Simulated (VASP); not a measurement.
# BeOs3: convergence with the SCF solver and smearing, part 4 of 5

Aim: find what the SCF solver and smearing change for BeOs3, and what they cost. The atoms are off their equilibrium sites, so that forces can be compared too. The series runs use PBEsol, on a cell relaxed with PBE. The cell is invented: it takes the structure of a Materials Project entry for MgRh3 (space group 44 there), with all of its atoms replaced by other elements, volume scaled by an estimate. It may not be a known or stable phase.

VASP 6.6.1, plane waves and PAW; the level of theory is named at each step.

Still holding for the runs below: The k-mesh is coarse for a metal.

So far. Step 10 (SCF solver: AMIX = 0.8): Against the first of the series the energy stays within 0.01 meV an atom and the pressure within 0.01 GPa, after 16 cycles in 81 s. Step 11 (SCF solver: IMIX = 1, AMIX = 0.2): Against the first of the series the energy stays within 0.01 meV an atom; the pressure moves by -0.02 GPa, after 32 cycles in 2.2 min.

## Step 12: The SCF solver series as a table

This step: convergence of PBEsol results with the solver; plane waves and PAW; invented cell (VASP 6.6.1).

No new run; the numbers come from the runs before.

Differences are taken from the run with ALGO = Normal. Results of the series, by row:

| setting | status | energy less the reference (meV/atom) | pressure (GPa) | largest force difference (meV/Å) | SCF cycles | wall time (s) |
| --- | --- | --- | --- | --- | --- | --- |
| ALGO = Normal | converged | 0 | -8.367 | 0 | 15 | 72 |
| ALGO = Fast | converged | -1.72e-4 | -8.392 | 0.099 | 19 | 92 |
| ALGO = VeryFast | converged | 1.05e-4 | -8.356 | 0.173 | 22 | 105 |
| ALGO = All | converged | 8.50e-5 | -8.372 | 1.099 | 23 | 100 |
| ALGO = Damped | not_converged | - | - | - | - | 287.1 |
| AMIX = 0.1, BMIX = 0.01 | converged | -1.72e-4 | -8.378 | 0.117 | 19 | 96 |
| AMIX = 0.8 | converged | -4.50e-5 | -8.37 | 0.224 | 16 | 81 |
| IMIX = 1, AMIX = 0.2 | converged | -3.25e-5 | -8.385 | 0.259 | 32 | 134 |

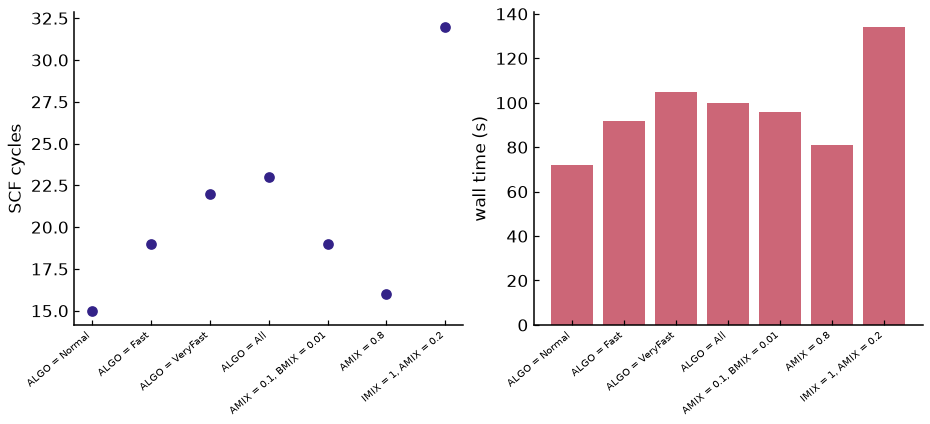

The SCF cycles and the wall time by setting.

## Step 13: Smearing: ISMEAR = -1, SIGMA = 0.01

This step: PBEsol; plane waves and PAW (Os, Be); invented cell (VASP 6.6.1).

Smearing steadies the sum over the Fermi surface at the price of an entropy term.

File INCAR:

```
SYSTEM = BeOs3
PREC = Accurate
ENCUT = 400
EDIFF = 1E-06
NELM = 100
ISMEAR = -1
SIGMA = 0.01
LREAL = .FALSE.
ALGO = Normal
GGA = PS
LORBIT = 11
LWAVE = .FALSE.
LCHARG = .FALSE.
KPAR = 2
ISIF = 2
```

File POSCAR:

```
BeOs3
1.0
   -1.3664569133      4.3516864410      2.2734699165
    1.3664569133     -4.3516864410      2.2734699165
    1.3664569133      4.3516864410     -2.2734699165
Os Be
3 1
Direct
    0.7281230000      0.0025310000      0.7418340000
    0.2645100000     -0.0014330000      0.2696020000
    0.6890260000      0.6871380000     -0.0003980000
    0.1554780000      0.6490780000      0.4984420000
```

File KPOINTS:

```
Automatic mesh
0
Gamma
5 8 7
0 0 0
```

Potentials, in the order of the species: Os and Be (PBE family, release 64).

Launch:

```console
> mpirun -np 2 vasp_std
```

What it wrote:

```text
[... set-up lines as in an earlier step ...]
 entering main loop
       N       E                     dE             d eps       ncg     rms          rms(c)
DAV:   1     0.122883932153E+03    0.12288E+03   -0.10501E+04  4794   0.116E+03
DAV:   2    -0.284827905775E+02   -0.15137E+03   -0.14726E+03  5041   0.398E+02
DAV:   3    -0.422273290497E+02   -0.13745E+02   -0.13248E+02  7071   0.799E+01
DAV:   4    -0.425865563814E+02   -0.35923E+00   -0.35764E+00  5832   0.163E+01
DAV:   5    -0.425937981368E+02   -0.72418E-02   -0.72248E-02  7191   0.194E+00    0.278E+01
DAV:   6    -0.402619257765E+02    0.23319E+01   -0.78663E+00  6940   0.185E+01    0.112E+01
DAV:   7    -0.401167599311E+02    0.14517E+00   -0.30922E+00  7784   0.135E+01    0.493E+00
DAV:   8    -0.399018672717E+02    0.21489E+00   -0.15398E+00  8193   0.105E+01    0.203E+00
DAV:   9    -0.398786794813E+02    0.23188E-01   -0.11328E-01  6161   0.258E+00    0.440E-01
DAV:  10    -0.398781499523E+02    0.52953E-03   -0.10567E-02  7571   0.753E-01    0.173E-01
DAV:  11    -0.398777961444E+02    0.35381E-03   -0.25763E-03  7820   0.454E-01    0.717E-02
DAV:  12    -0.398777490017E+02    0.47143E-04   -0.41856E-04  8201   0.171E-01    0.415E-02
DAV:  13    -0.398777501018E+02   -0.11001E-05   -0.41832E-05  6708   0.584E-02    0.872E-03
DAV:  14    -0.398777479336E+02    0.21682E-05   -0.32813E-06  3216   0.200E-02    0.516E-03
DAV:  15    -0.398777475645E+02    0.36907E-06   -0.55105E-07  2681   0.713E-03
   1 F= -.39877748E+02 E0= -.39877220E+02  d E =-.105424E-02
```

Wall time 71 s (2 MPI ranks of AMD EPYC 9R14 (Zen 4), shared host); peak memory 0.46 GiB.

From OUTCAR (step 13):

```text
   NELECT =      26.0000    total number of electrons

 E-fermi :   7.6471

 k-point     1 :       0.0000    0.0000    0.0000
  band No.  band energies     occupation
    ...
      8       5.7235      2.00000
      9       6.4020      2.00000
     10       6.4155      2.00000
     11       6.5651      2.00000
     12       6.6752      2.00000
     13       7.9041      0.00000
     14       8.0401      0.00000
     15       8.7934      0.00000
     16       9.1039      0.00000
     17       9.2010      0.00000

  Total       -3.2427234     -2.4581895     -2.8115616     -0.0842134     -0.0531622      0.0272108
  in kB      -96.0766257    -72.8321633    -83.3020036     -2.4951055     -1.5751088      0.8062128
  external PRESSURE =     -84.0702642 kB  Pullay stress =       0.0000000 kB

 POSITION                                       TOTAL-FORCE (eV/Angst)
 -----------------------------------------------------------------------------------
      0.02219      6.38578     -0.02542        -0.172757     -0.047345      0.388923
      1.37146     -2.02116      2.25864        -0.015640      0.079111      0.091032
      1.36333      4.35817      0.85610         0.164628      0.019744     -0.414571
      1.35558      0.02107      0.69594         0.023769     -0.051511     -0.065383
 -----------------------------------------------------------------------------------
    total drift:                               -0.000008      0.000022     -0.000093

  FREE ENERGIE OF THE ION-ELECTRON SYSTEM (eV)
  ---------------------------------------------------
  free  energy   TOTEN  =       -39.8777475645 eV

  energy  without entropy=      -39.8766933199  energy(sigma->0) =      -39.87722044

[... 8 parts as in an earlier step ...]

[... 9 further parts left out ...]
```

Numbers from this step:

- SCF cycles: 15
- free energy (TOTEN): -39.88 eV
- Fermi energy: 7.647 eV
- pressure: -8.407 GPa

The series starts at -9.9693 eV an atom and -8.41 GPa, after 15 cycles in 71 s. The entropy term T·S comes to 0.26 meV an atom in size.

## Step 14: Smearing: ISMEAR = -1, SIGMA = 0.05

INCAR, as its differences from that of step 13:

```diff
@@ -6,3 +6,3 @@
 ISMEAR = -1
-SIGMA = 0.01
+SIGMA = 0.05
 LREAL = .FALSE.
```

POSCAR is that of step 13.

KPOINTS is that of step 13.

Launch:

```console
> mpirun -np 2 vasp_std
```

What it wrote:

```text
[... set-up lines as in an earlier step ...]
 entering main loop
       N       E                     dE             d eps       ncg     rms          rms(c)
[... 15 cycles as in an earlier step ...]
   1 F= -.39888354E+02 E0= -.39877498E+02  d E =-.217107E-01
```

Wall time 70 s (2 MPI ranks); peak memory 0.45 GiB.

From OUTCAR (step 14):

```text
[... 6 parts as in an earlier step ...]

[... 1 further part left out ...]
[key lines of the parts left out:]
E-fermi :   7.6614
```

Against the run before the energy at zero width moves by -0.07 meV an atom and the pressure by +0.04 GPa, after 15 cycles in 70 s. The entropy term T·S comes to 5.43 meV an atom in size.

## Step 15: Smearing: ISMEAR = -1, SIGMA = 0.1

INCAR, as its differences from that of step 14:

```diff
@@ -6,3 +6,3 @@
 ISMEAR = -1
-SIGMA = 0.05
+SIGMA = 0.1
 LREAL = .FALSE.
```

POSCAR is that of step 14.

KPOINTS is that of step 14.

Launch:

```console
> mpirun -np 2 vasp_std
```

What it wrote:

```text
[... set-up lines as in an earlier step ...]
 entering main loop
       N       E                     dE             d eps       ncg     rms          rms(c)
DAV:   1     0.122859469064E+03    0.12286E+03   -0.10501E+04  4794   0.116E+03
DAV:   2    -0.285185640122E+02   -0.15138E+03   -0.14727E+03  5041   0.398E+02
DAV:   3    -0.422666981989E+02   -0.13748E+02   -0.13260E+02  7071   0.800E+01
DAV:   4    -0.426274773901E+02   -0.36078E+00   -0.35836E+00  5832   0.163E+01
[...]
DAV:  13    -0.399217534822E+02    0.95507E-06   -0.25043E-05  6673   0.465E-02    0.655E-03
DAV:  14    -0.399217518872E+02    0.15950E-05   -0.28547E-06  3036   0.155E-02    0.370E-03
DAV:  15    -0.399217516329E+02    0.25431E-06   -0.47353E-07  2669   0.794E-03
   1 F= -.39921752E+02 E0= -.39876501E+02  d E =-.905015E-01
```

Wall time 72 s (2 MPI ranks); peak memory 0.46 GiB.

From OUTCAR (step 15):

```text
  Total       -3.1719406     -2.4309444     -2.7153553     -0.1098446     -0.0557825      0.0713886
  in kB      -93.9794489    -72.0249335    -80.4515670     -3.2545170     -1.6527454      2.1151293
  external PRESSURE =     -82.1519832 kB  Pullay stress =       0.0000000 kB

 POSITION                                       TOTAL-FORCE (eV/Angst)
 -----------------------------------------------------------------------------------
      0.02219      6.38578     -0.02542        -0.163321     -0.042857      0.359177
      1.37146     -2.02116      2.25864        -0.000280      0.063004      0.125298
      1.36333      4.35817      0.85610         0.140472      0.035389     -0.419744
      1.35558      0.02107      0.69594         0.023129     -0.055537     -0.064732
 -----------------------------------------------------------------------------------
    total drift:                                0.000005     -0.000035      0.000000

  FREE ENERGIE OF THE ION-ELECTRON SYSTEM (eV)
  ---------------------------------------------------
  free  energy   TOTEN  =       -39.9217516329 eV

  energy  without entropy=      -39.8312501204  energy(sigma->0) =      -39.87650088

[... 2 parts as in an earlier step ...]

[... 1 further part left out ...]
[key lines of the parts left out:]
E-fermi :   7.6700
```

Against the run before the energy at zero width moves by +0.25 meV an atom and the pressure by +0.15 GPa, after 15 cycles in 72 s. The entropy term T·S comes to 22.63 meV an atom in size.

## Step 16: Smearing: ISMEAR = -1, SIGMA = 0.2

INCAR, as its differences from that of step 15:

```diff
@@ -6,3 +6,3 @@
 ISMEAR = -1
-SIGMA = 0.1
+SIGMA = 0.2
 LREAL = .FALSE.
```

POSCAR is that of step 15.

KPOINTS is that of step 15.

Launch:

```console
> mpirun -np 2 vasp_std
```

What it wrote:

```text
[... set-up lines as in an earlier step ...]
 entering main loop
       N       E                     dE             d eps       ncg     rms          rms(c)
DAV:   1     0.122785032070E+03    0.12279E+03   -0.10501E+04  4794   0.116E+03
DAV:   2    -0.286204670614E+02   -0.15141E+03   -0.14729E+03  5041   0.398E+02
DAV:   3    -0.423877853666E+02   -0.13767E+02   -0.13279E+02  7071   0.800E+01
DAV:   4    -0.427515525127E+02   -0.36377E+00   -0.36099E+00  5832   0.164E+01
[...]
DAV:  13    -0.400608522113E+02    0.72172E-06   -0.24133E-05  5869   0.450E-02    0.784E-03
DAV:  14    -0.400608504518E+02    0.17595E-05   -0.30892E-06  3234   0.156E-02    0.401E-03
DAV:  15    -0.400608501431E+02    0.30871E-06   -0.58935E-07  2671   0.896E-03
   1 F= -.40060850E+02 E0= -.39872525E+02  d E =-.376650E+00
```

The job ended after 72 s (2 MPI ranks; peak memory 0.46 GiB).

From OUTCAR (step 16):

```text
  Total       -2.8576395     -2.3286519     -2.5090571     -0.1279909     -0.0543375      0.0905462
  in kB      -84.6672169    -68.9941723    -74.3392875     -3.7921614     -1.6099309      2.6827363
  external PRESSURE =     -76.0002256 kB  Pullay stress =       0.0000000 kB

 POSITION                                       TOTAL-FORCE (eV/Angst)
 -----------------------------------------------------------------------------------
      0.02219      6.38578     -0.02542        -0.163241      0.037439      0.334033
      1.37146     -2.02116      2.25864         0.005164     -0.036621      0.096065
      1.36333      4.35817      0.85610         0.135302      0.052727     -0.366108
      1.35558      0.02107      0.69594         0.022774     -0.053546     -0.063990
 -----------------------------------------------------------------------------------
    total drift:                                0.000008     -0.000048      0.000025

  FREE ENERGIE OF THE ION-ELECTRON SYSTEM (eV)
  ---------------------------------------------------
  free  energy   TOTEN  =       -40.0608501431 eV

  energy  without entropy=      -39.6842001379  energy(sigma->0) =      -39.87252514

[... 2 parts as in an earlier step ...]

[... 1 further part left out ...]
[key lines of the parts left out:]
E-fermi :   7.6957
```

Against the run before the energy at zero width moves by +0.99 meV an atom and the pressure by +0.62 GPa, after 15 cycles in 72 s. The entropy term T·S comes to 94.16 meV an atom in size.

## Step 17: Smearing: ISMEAR = 1, SIGMA = 0.01

INCAR, as its differences from that of step 16:

```diff
@@ -5,4 +5,4 @@
 NELM = 100
-ISMEAR = -1
-SIGMA = 0.2
+ISMEAR = 1
+SIGMA = 0.01
 LREAL = .FALSE.
```

POSCAR is that of step 16.

KPOINTS is that of step 16.

Launch:

```console
> mpirun -np 2 vasp_std
```

What it wrote:

```text
[... set-up lines as in an earlier step ...]
 entering main loop
       N       E                     dE             d eps       ncg     rms          rms(c)
DAV:   1     0.122884061840E+03    0.12288E+03   -0.10501E+04  4794   0.116E+03
DAV:   2    -0.284823172022E+02   -0.15137E+03   -0.14726E+03  5041   0.398E+02
DAV:   3    -0.422268565144E+02   -0.13745E+02   -0.13244E+02  7071   0.799E+01
DAV:   4    -0.425859917529E+02   -0.35914E+00   -0.35767E+00  5832   0.163E+01
[...]
DAV:  13    -0.398772311573E+02   -0.26784E-05   -0.31947E-05  5306   0.519E-02    0.739E-03
DAV:  14    -0.398772292237E+02    0.19337E-05   -0.25137E-06  3287   0.145E-02    0.529E-03
DAV:  15    -0.398772288341E+02    0.38957E-06   -0.81878E-07  2672   0.904E-03
   1 F= -.39877229E+02 E0= -.39877242E+02  d E =0.386821E-04
```

It took 67 s on 2 MPI ranks; peak memory 0.46 GiB.

From OUTCAR (step 17):

```text
  Total       -3.2534959     -2.4516947     -2.8092996     -0.1056387     -0.0473499      0.0292237
  in kB      -96.3957981    -72.6397313    -83.2349841     -3.1299043     -1.4029005      0.8658518
  external PRESSURE =     -84.0901711 kB  Pullay stress =       0.0000000 kB

 POSITION                                       TOTAL-FORCE (eV/Angst)
 -----------------------------------------------------------------------------------
      0.02219      6.38578     -0.02542        -0.168803     -0.055277      0.386519
      1.37146     -2.02116      2.25864        -0.026459      0.085715      0.095358
      1.36333      4.35817      0.85610         0.171800      0.021419     -0.415990
      1.35558      0.02107      0.69594         0.023462     -0.051857     -0.065887
 -----------------------------------------------------------------------------------
    total drift:                               -0.000004     -0.000035      0.000063

  FREE ENERGIE OF THE ION-ELECTRON SYSTEM (eV)
  ---------------------------------------------------
  free  energy   TOTEN  =       -39.8772288341 eV

  energy  without entropy=      -39.8772675163  energy(sigma->0) =      -39.87724173

[... 2 parts as in an earlier step ...]

[... 1 further part left out ...]
[key lines of the parts left out:]
E-fermi :   7.6427
```

Against the first of the series the energy at zero width moves by -0.01 meV an atom while the pressure stays within 0.01 GPa, after 15 cycles in 67 s. The entropy term T·S comes to 0.01 meV an atom in size.

## Step 18: Smearing: ISMEAR = 1, SIGMA = 0.05

INCAR, as its differences from that of step 17:

```diff
@@ -6,3 +6,3 @@
 ISMEAR = 1
-SIGMA = 0.01
+SIGMA = 0.05
 LREAL = .FALSE.
```

POSCAR is that of step 17.

KPOINTS is that of step 17.

Launch:

```console
> mpirun -np 2 vasp_std
```

What it wrote:

```text
[... set-up lines as in an earlier step ...]
 entering main loop
       N       E                     dE             d eps       ncg     rms          rms(c)
DAV:   1     0.122884195319E+03    0.12288E+03   -0.10501E+04  4794   0.116E+03
DAV:   2    -0.284824078917E+02   -0.15137E+03   -0.14726E+03  5041   0.398E+02
DAV:   3    -0.422269369480E+02   -0.13745E+02   -0.13248E+02  7071   0.799E+01
DAV:   4    -0.425861475265E+02   -0.35921E+00   -0.35763E+00  5832   0.163E+01
[...]
DAV:  13    -0.398773469390E+02   -0.12480E-05   -0.48354E-05  6715   0.630E-02    0.923E-03
DAV:  14    -0.398773446175E+02    0.23215E-05   -0.42048E-06  3731   0.222E-02    0.479E-03
DAV:  15    -0.398773442287E+02    0.38878E-06   -0.59433E-07  2685   0.698E-03
   1 F= -.39877344E+02 E0= -.39877215E+02  d E =-.386914E-03
```

It took 68 s on 2 MPI ranks; peak memory 0.45 GiB.

From OUTCAR (step 18):

```text
  Total       -3.2380079     -2.4634919     -2.8119654     -0.0778051     -0.0563025      0.0196024
  in kB      -95.9369142    -72.9892640    -83.3139662     -2.3052388     -1.6681531      0.5807862
  external PRESSURE =     -84.0800481 kB  Pullay stress =       0.0000000 kB

 POSITION                                       TOTAL-FORCE (eV/Angst)
 -----------------------------------------------------------------------------------
      0.02219      6.38578     -0.02542        -0.173644     -0.043266      0.390758
      1.37146     -2.02116      2.25864        -0.012299      0.074343      0.088148
      1.36333      4.35817      0.85610         0.162161      0.020476     -0.412425
      1.35558      0.02107      0.69594         0.023782     -0.051553     -0.066481
 -----------------------------------------------------------------------------------
    total drift:                               -0.000008      0.000032     -0.000099

  FREE ENERGIE OF THE ION-ELECTRON SYSTEM (eV)
  ---------------------------------------------------
  free  energy   TOTEN  =       -39.8773442287 eV

  energy  without entropy=      -39.8769573143  energy(sigma->0) =      -39.87721526

[... 2 parts as in an earlier step ...]

[... 1 further part left out ...]
[key lines of the parts left out:]
E-fermi :   7.6485
```

Against the run before the energy at zero width moves by +0.01 meV an atom while the pressure stays within 0.01 GPa, after 15 cycles in 68 s. The entropy term T·S comes to 0.10 meV an atom in size.

## Step 19: Smearing: ISMEAR = 1, SIGMA = 0.1

INCAR, as its differences from that of step 18:

```diff
@@ -6,3 +6,3 @@
 ISMEAR = 1
-SIGMA = 0.05
+SIGMA = 0.1
 LREAL = .FALSE.
```

POSCAR is that of step 18.

KPOINTS is that of step 18.

Launch:

```console
> mpirun -np 2 vasp_std
```

What it wrote:

```text
[... set-up lines as in an earlier step ...]
 entering main loop
       N       E                     dE             d eps       ncg     rms          rms(c)
DAV:   1     0.122884529284E+03    0.12288E+03   -0.10501E+04  4794   0.116E+03
DAV:   2    -0.284829222812E+02   -0.15137E+03   -0.14725E+03  5041   0.398E+02
DAV:   3    -0.422268570273E+02   -0.13744E+02   -0.13249E+02  7071   0.799E+01
DAV:   4    -0.425864703938E+02   -0.35961E+00   -0.35752E+00  5832   0.163E+01
[...]
DAV:  13    -0.398775990647E+02   -0.27598E-06   -0.32179E-05  6660   0.507E-02    0.740E-03
DAV:  14    -0.398775971814E+02    0.18833E-05   -0.32410E-06  3286   0.187E-02    0.470E-03
DAV:  15    -0.398775967779E+02    0.40349E-06   -0.64820E-07  2680   0.723E-03
   1 F= -.39877597E+02 E0= -.39877571E+02  d E =-.766191E-04
```

It took 67 s on 2 MPI ranks; peak memory 0.46 GiB.

From OUTCAR (step 19):

```text
  Total       -3.2444337     -2.4636126     -2.8054788     -0.0768165     -0.0597203      0.0297352
  in kB      -96.1273000    -72.9928390    -83.1217792     -2.2759473     -1.7694143      0.8810064
  external PRESSURE =     -84.0806394 kB  Pullay stress =       0.0000000 kB

 POSITION                                       TOTAL-FORCE (eV/Angst)
 -----------------------------------------------------------------------------------
      0.02219      6.38578     -0.02542        -0.174948     -0.035394      0.380105
      1.37146     -2.02116      2.25864        -0.004397      0.063384      0.094640
      1.36333      4.35817      0.85610         0.156125      0.025025     -0.408609
      1.35558      0.02107      0.69594         0.023220     -0.053016     -0.066137
 -----------------------------------------------------------------------------------
    total drift:                               -0.000008      0.000036     -0.000026

  FREE ENERGIE OF THE ION-ELECTRON SYSTEM (eV)
  ---------------------------------------------------
  free  energy   TOTEN  =       -39.8775967779 eV

  energy  without entropy=      -39.8775201589  energy(sigma->0) =      -39.87757124

[... 2 parts as in an earlier step ...]

[... 1 further part left out ...]
[key lines of the parts left out:]
E-fermi :   7.6546
```

Against the run before the energy at zero width moves by -0.09 meV an atom while the pressure stays within 0.01 GPa, after 15 cycles in 67 s. The entropy term T·S comes to 0.02 meV an atom in size.

(Part 4 of 5 ends here.)

[Lines on the potential files, build, host, timing and source positions are cut from VASP's logs without a mark.]

[Logs are printed without paths, hosts, clocks, repeated set-up lines and the standing remarks that a program may print on its own settings, such as how far it seeks lower states.]

[Hosts, paths, dates, database ids (printed as entryN), source tags and the programs' standing remarks are cut or masked in the printed files.]

[A measured line is paired with the nearest computed mode of its activity, which favours agreement.]

[In band tables of VASP the shares of atoms and orbitals are scaled to a sum of 1 inside the atoms' spheres.]
